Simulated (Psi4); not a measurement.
# C4H6 (SMILES C1C2CC12): M06-2X/cc-pVDZ

What is the vertical ionisation energy of C4H6 at M06-2X/cc-pVDZ? 

The calculation is run with Psi4 1.11.

1 further run of the same task is left out (set aside as unsound or not needed).

**The experiment to reproduce.**

NIST CCCBDB quotes, for the gas: dipole moment 0.68 D.

How close the calculation comes is told below.

## 1. The structure to begin with

The species is C4H6 (10 atoms), meant as a singlet with charge 0. As SMILES, `C1C2CC12`. The coordinates come from a PBE0-D4/def2-TZVP relaxation.

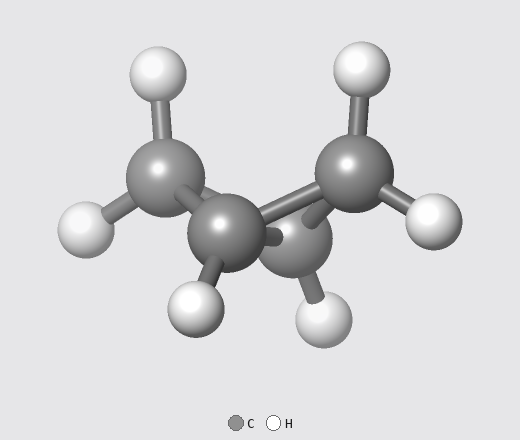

Viewed from a chosen angle; carbon grey, hydrogen white.

## 2. The energy at M06-2X/cc-pVDZ

Contents of calc.in:

```
memory 2200 mb

molecule molecule1 {
  C     -0.500360     0.926240    -0.506260
  C     -0.480080    -0.553570    -0.339790
  C      0.234320    -0.614330     0.965540
  C      0.762290     0.222750    -0.147350
  H     -0.581140     1.306650    -1.520300
  H     -0.999060     1.537560     0.247130
  H     -0.700790    -1.335320    -1.047900
  H     -0.206710    -0.123920     1.834450
  H      0.771970    -1.530770     1.190450
  H      1.699560     0.164700    -0.675970
  units angstrom
  symmetry c1
}

set globals {
  puream true
  e_convergence 1e-09
  d_convergence 1e-08
  scf_type pk
  dft_radial_points 99
  dft_spherical_points 590
}

E, wfn = energy("m06-2x/cc-pVDZ", return_wfn=True)
```

Run with:

```bash
$ psi4 calc.in calc.out -n 1
```

calc.out:

```text
[...]
  Running in c1 symmetry.
[...]
  Nuclear repulsion =  116.967317409874767
[...]
  Multiplicity = 1
[...]
  Nalpha       = 15
  Nbeta        = 15
[...]
    Number of basis functions: 86
[...]
   @RKS iter   1:  -155.68339613513137    2.25695e-01   7.04826e-03 ADIIS/DIIS
[...]
   @RKS iter  10:  -155.89060535620649   -2.33058e-12   3.29409e-09 DIIS
[...]
    Orbital Energies [Eh]
    ---------------------
    Doubly Occupied:
       1A    -10.557835     2A    -10.557448     3A    -10.557015
       4A    -10.556960     5A     -1.026909     6A     -0.774581
       7A     -0.654267     8A     -0.652326     9A     -0.589269
      10A     -0.495479    11A     -0.486651    12A     -0.423524
      13A     -0.379163    14A     -0.366883    15A     -0.296596
[...]
  @RKS Final Energy:  -155.89060535620649
   => Energetics <=
    Nuclear Repulsion Energy =            116.9673174098747666
    One-Electron Energy =                -439.4582375371218745
    Two-Electron Energy =                 178.1451692838240604
    DFT Exchange-Correlation Energy =     -11.5448545127834041
    Empirical Dispersion Energy =           0.0000000000000000
    VV10 Nonlocal Energy =                  0.0000000000000000
    Total Energy =                       -155.8906053562064926
[...]
 Multipole Moments:
 ------------------------------------------------------------------------------------
     Multipole            Electronic (a.u.)      Nuclear  (a.u.)        Total (a.u.)
 ------------------------------------------------------------------------------------
 L = 1.  Multiply by 2.5417464519 to convert [e a0] to [Debye]
 Dipole X            :          0.1609752           -0.0336571            0.1273181
 Dipole Y            :         -0.1886588            0.0393520           -0.1493068
 Dipole Z            :         -0.2778260            0.0579894           -0.2198366
 Magnitude           :                                                    0.2946702
[...]
```

It took 51 s on 1 thread of Intel Xeon Platinum 8375C at 2.90GHz (Ice Lake), shared host; peak memory 1.5 GiB.

## 3. The doublet cation: energy and gradient at UM06-2X/cc-pVDZ

Contents of c4h6.xyz:

```xyz
10
C4H6
C     -0.500360     0.926240    -0.506260
C     -0.480080    -0.553570    -0.339790
C      0.234320    -0.614330     0.965540
C      0.762290     0.222750    -0.147350
H     -0.581140     1.306650    -1.520300
H     -0.999060     1.537560     0.247130
H     -0.700790    -1.335320    -1.047900
H     -0.206710    -0.123920     1.834450
H      0.771970    -1.530770     1.190450
H      1.699560     0.164700    -0.675970
```

Contents of calc.py:

```python
import psi4

psi4.set_memory('2200 MB')
psi4.set_num_threads(1)
psi4.set_output_file('psi4.out', False)

with open('c4h6.xyz') as f:
    atoms = ''.join(f.readlines()[2:])
m = psi4.geometry('1 2\n' + atoms + 'symmetry c1\nno_reorient\nno_com')

psi4.set_options({
    'basis': 'cc-pVDZ',
    'reference': 'uks',
    'puream': True,
    'e_convergence': 1e-09,
    'd_convergence': 1e-08,
    'scf_type': 'pk',
    'dft_radial_points': 99,
    'dft_spherical_points': 590,
    'maxiter': 100,
})

E, wfn = psi4.gradient("m06-2x", return_wfn=True)
psi4.oeprop(wfn, "LOWDIN_CHARGES", "WIBERG_LOWDIN_INDICES", "DIPOLE")
print('gradient / Eh bohr^-1')
print(E.np.round(6))
print(f'energy = {wfn.energy():.10f} Eh')
```

Run with:

```bash
$ python calc.py
```

psi4.out:

```text
[...]
  Running in c1 symmetry.
[...]
  Nuclear repulsion =  116.967317409874767
[...]
  Multiplicity = 2
[...]
  Nalpha       = 15
  Nbeta        = 14
[...]
    Number of basis functions: 86
[...]
   @UKS iter   1:  -155.45707868155779    4.52013e-01   4.56984e-03 ADIIS/DIIS
[...]
   @UKS iter  12:  -155.54442017679980   -2.04636e-12   4.88840e-09 DIIS
[...]
   @S^2 Observed:                7.574898953E-01
[...]
  @UKS Final Energy:  -155.54442017679980
   => Energetics <=
    Nuclear Repulsion Energy =            116.9673174098747666
    One-Electron Energy =                -431.4320197186592054
    Two-Electron Energy =                 170.2951050544243401
    DFT Exchange-Correlation Energy =     -11.3748229224396642
    Empirical Dispersion Energy =           0.0000000000000000
    VV10 Nonlocal Energy =                  0.0000000000000000
    Total Energy =                       -155.5444201767998038
[...]
  -Total Gradient:
     Atom            X                  Y                   Z
    ------   -----------------  -----------------  -----------------
       1       -0.018535046374     0.021392435725     0.033524471572
       2        0.083712639018     0.018209546705    -0.022722393227
       3       -0.019333792517     0.023074627278     0.031915688409
       4       -0.045793687913    -0.062701335684    -0.042768050417
       5        0.001409781761    -0.003254637188     0.003963771645
       6        0.001302498405     0.000991298445    -0.012443635719
       7        0.000004993729     0.006751487296     0.007063789682
       8        0.006765441385    -0.010463987539    -0.001498618445
       9       -0.002028967563     0.003953591863    -0.002923401304
      10       -0.007508432357     0.002052330263     0.005896256472
[...]
 Multipole Moments:
 ------------------------------------------------------------------------------------
     Multipole            Electronic (a.u.)      Nuclear  (a.u.)        Total (a.u.)
 ------------------------------------------------------------------------------------
 L = 1.  Multiply by 2.5417464519 to convert [e a0] to [Debye]
 Dipole X            :         -0.0652514            0.1527844            0.0875330
 Dipole Y            :          0.0761308           -0.1786925           -0.1025617
 Dipole Z            :          0.1121995           -0.2632388           -0.1510393
 Magnitude           :                                                    0.2024692
[...]
```

On the terminal:

```text
gradient / Eh bohr^-1
[[-1.8535e-02  2.1392e-02  3.3524e-02]
 [ 8.3713e-02  1.8210e-02 -2.2722e-02]
 [-1.9334e-02  2.3075e-02  3.1916e-02]
 [-4.5794e-02 -6.2701e-02 -4.2768e-02]
 [ 1.4100e-03 -3.2550e-03  3.9640e-03]
 [ 1.3020e-03  9.9100e-04 -1.2444e-02]
 [ 5.0000e-06  6.7510e-03  7.0640e-03]
 [ 6.7650e-03 -1.0464e-02 -1.4990e-03]
 [-2.0290e-03  3.9540e-03 -2.9230e-03]
 [-7.5080e-03  2.0520e-03  5.8960e-03]]
energy = -155.5444201768 Eh
```

It took 99 s on 1 thread of Intel Xeon Platinum 8375C at 2.90GHz (Ice Lake), shared host; peak memory 1.5 GiB.

## 4. What came out

At M06-2X/cc-pVDZ:

| quantity | value |
| --- | --- |
| singlet C4H6: total energy | -155.89061 Eh |
| singlet C4H6: dipole moment | 0.75 D |
| singlet C4H6: HOMO energy | -8.07 eV |
| singlet C4H6: LUMO energy | 3.05 eV |
| singlet C4H6: HOMO–LUMO gap | 11.12 eV |
| doublet cation: total energy | -155.54442 Eh |
| doublet cation: HOMO energy (highest over α and β) | -16.10 eV |
| doublet cation: LUMO energy (lowest over α and β) | -10.65 eV |
| doublet cation: ⟨S²⟩ | 0.757 |
| doublet cation: largest force on an atom | 4.558 eV/Å |
| vertical ionisation energy (to the doublet cation) | 9.420 eV |

What this shows: The vertical ionisation energy comes to 9.42 eV (909 kJ/mol). The negative HOMO energy of the first species, 8.07 eV, lies 1.35 eV below that difference. At M06-2X/cc-pVDZ: Experiment gives 0.68 D for the dipole moment (NIST CCCBDB), so the computed value is 0.07 D (10 %) too high.
